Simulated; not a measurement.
**Si(OAc)H3 (C₂H₆O₂Si): structure and electronic state**

What does Si(OAc)H3 (C₂H₆O₂Si) look like as a singlet, and where do its frontier electrons sit?

Method: RKS PBE0-D4/def2-TZVP; program: unnamed code, Gaussian basis.

Plan: a search for the lowest solution at PBE0-D4/def2-SVP; a single point at PBE0-D4/def2-TZVP.

2 further runs of the same task are left out: 2 set aside as unsound or not needed.

## 1. The structure

The geometry is that of the singlet, from an earlier relaxation (PBE0-D4/def2-SVP).

11 atoms, charge 0, spin multiplicity 1.

Atoms are counted from 1 here; the program's logs count them from 0.

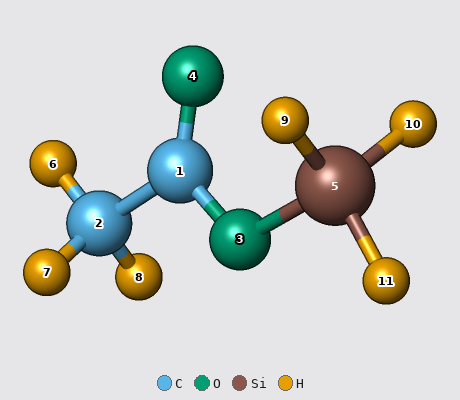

The geometry (carbon blue, oxygen teal, silicon brown, hydrogen amber); atoms are numbered from 1 in the order of the file.

Bonds by kind at the end (by distance):

| bond | count | shortest (Å) | longest (Å) |
| --- | --- | --- | --- |
| C–O | 2 | 1.206 | 1.340 |
| C–C | 1 | 1.497 | 1.497 |
| O–Si | 1 | 1.719 | 1.719 |
| H–Si | 3 | 1.487 | 1.487 |
| C–H | 3 | 1.095 | 1.100 |

## 2. Searching for the lowest solution, PBE0-D4/def2-SVP

start.molden holds the orbitals of an earlier run on this state, given as this run's starting guess.

in.yaml reads:

```yaml
crystal:
  periodic: [false, false, false]
  atoms:
    - {symbol: C, position_ang: [0.240147, 0.448912, 0.431857]}
    - {symbol: C, position_ang: [0.190969, 0.386132, 1.926573]}
    - {symbol: O, position_ang: [-0.333714, -0.609584, -0.156785]}
    - {symbol: O, position_ang: [0.733944, 1.336916, -0.217708]}
    - {symbol: Si, position_ang: [-0.320206, -0.620418, -1.875635]}
    - {symbol: H, position_ang: [0.662729, 1.277070, 2.354374]}
    - {symbol: H, position_ang: [0.705680, -0.521701, 2.273709]}
    - {symbol: H, position_ang: [-0.854503, 0.309691, 2.258933]}
    - {symbol: H, position_ang: [1.075761, -0.650588, -2.385641]}
    - {symbol: H, position_ang: [-1.083876, 0.537285, -2.410643]}
    - {symbol: H, position_ang: [-1.016942, -1.893705, -2.199026]}
basis:
  gaussian: {orbitals: def2-SVP, initial_orbitals: start.molden}
hamiltonian: {xc: pbe0, dispersion: d4}
output: {orbitals: {seedname: orbitals}}
```

Command:

```bash
> dft run in.yaml --threads 2 --pin off --events-out ev --progress --plain --max-ram 4352MiB
```

The log of the run:

```text
Functional definition: PBE0
  name "PBE0"
  cite "Adamo & Barone, J. Chem. Phys. 110, 6158 (1999) doi:10.1063/1.478522"
  cite "Perdew, Burke & Ernzerhof, Phys. Rev. Lett. 77, 3865 (1996) doi:10.1103/PhysRevLett.77.3865"
  parent pbe
  parameter a = 0.25
  parameter kappa = 0.804
  parameter beta = 0.06672455060314922
  exchange = (1 - a)*pbe_x(kappa = kappa, mu = beta*pi^2/3) + a*exact_x
  correlation = pbe_c(beta = beta)
1146 factors; their error is unknown
mean field evaluation 1: about -13977.8312 eV, gradient 1.5e2 eV
mean field evaluation 2: about -14030.9034 eV, gradient 8.7e1 eV
mean field evaluation 4: about -14122.7782 eV, gradient 2.6e1 eV
mean field evaluation 8: about -14127.2720 eV, gradient 7.2e-4 eV
mean field evaluation 16: about -14127.2117 eV, gradient 1.7e0 eV
mean field -14127.27196077 eV, -519.1676687493 hartree, gradient 2.6e-5 eV, S^2 0.000000; 1 other end points of the search recorded, 0 dependent functions left out
reference -14127.27198858 eV, -519.1676697716 hartree; 24, 24 occupied and 80, 80 virtual orbitals, 1146 factors
Total energy: -14127.44681361 eV, -519.1740944728 hartree
```

It took 3 s on 2 threads of Intel Xeon Platinum 8259CL at 2.50GHz, shared host.

Report: HOMO -8.12 eV, LUMO 0.13 eV.

## 3. Single point, PBE0-D4/def2-TZVP

in.yaml: that of step 2 with these lines changed.

```diff
@@ -15,4 +15,5 @@
 basis:
-  gaussian: {orbitals: def2-SVP, initial_orbitals: start.molden}
+  gaussian: {orbitals: def2-TZVP, initial_orbitals: start.molden}
 hamiltonian: {xc: pbe0, dispersion: d4}
+scf: {omitted_lower_state_checks: [starts]}
 output: {orbitals: {seedname: orbitals}}
```

The command is unchanged.

The log of the run:

```text
Functional definition: PBE0
  name "PBE0"
  cite "Adamo & Barone, J. Chem. Phys. 110, 6158 (1999) doi:10.1063/1.478522"
  cite "Perdew, Burke & Ernzerhof, Phys. Rev. Lett. 77, 3865 (1996) doi:10.1103/PhysRevLett.77.3865"
  parent pbe
  parameter a = 0.25
  parameter kappa = 0.804
  parameter beta = 0.06672455060314922
  exchange = (1 - a)*pbe_x(kappa = kappa, mu = beta*pi^2/3) + a*exact_x
  correlation = pbe_c(beta = beta)
these checks for a lower state are left out or cut short: starts
1194 factors; their error is unknown
mean field evaluation 1: about -14133.4464 eV, gradient 1.6e2 eV
mean field evaluation 2: about -14137.2184 eV, gradient 4.0e0 eV
mean field evaluation 4: about -14137.3006 eV, gradient 4.0e-1 eV
mean field evaluation 8: about -14137.3008 eV, gradient 1.8e-5 eV
mean field -14137.30083899 eV, -519.5362232261 hartree, gradient 1.8e-5 eV, S^2 0.000000; 0 other end points of the search recorded, 0 dependent functions left out
reference -14137.30087233 eV, -519.5362244516 hartree; 24, 24 occupied and 173, 173 virtual orbitals, 1194 factors
Total energy: -14137.47569736 eV, -519.5426491527 hartree
Checks for a lower state left out: starts
```

It took 4.2 s on 2 threads of Intel Xeon Platinum 8259CL at 2.50GHz, shared host.

HOMO -8.23 eV, LUMO -0.02 eV.

Mulliken charges, from this run's orbitals:

| atom | value (e) |
| --- | --- |
| C1 | 0.33 |
| C2 | -0.36 |
| O3 | -0.34 |
| O4 | -0.33 |
| Si5 | 0.30 |
| H6 | 0.15 |
| H7 | 0.14 |
| H8 | 0.14 |
| H9 | -0.01 |
| H10 | -0.01 |
| H11 | -0.02 |

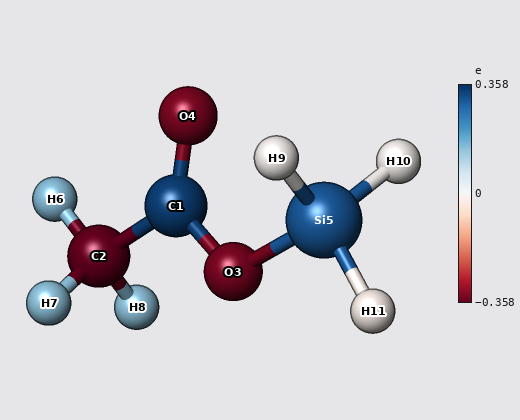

Mulliken charges, from this run's orbitals, as colours on the atoms.

Largest Mayer bond orders: C1–O4 1.98; C1–O3 1.15; C1–C2 1.01; C2–H6 0.97; O3–Si5 0.97; Si5–H11 0.95; Si5–H9 0.95; Si5–H10 0.95; C2–H8 0.94; C2–H7 0.94.

## 4. Summary of results

| quantity | value |
| --- | --- |
| point group | Cs |
| commonest bond, hydrogen aside | C–O, 2 of mean length 1.273 Å |
| HOMO, LUMO at PBE0-D4/def2-TZVP | -8.23, -0.02 eV |

In words: No usable vibrations, so a minimum isn't proven. The point group is read from a loosely relaxed geometry; soft torsions can leave it below the true symmetry.
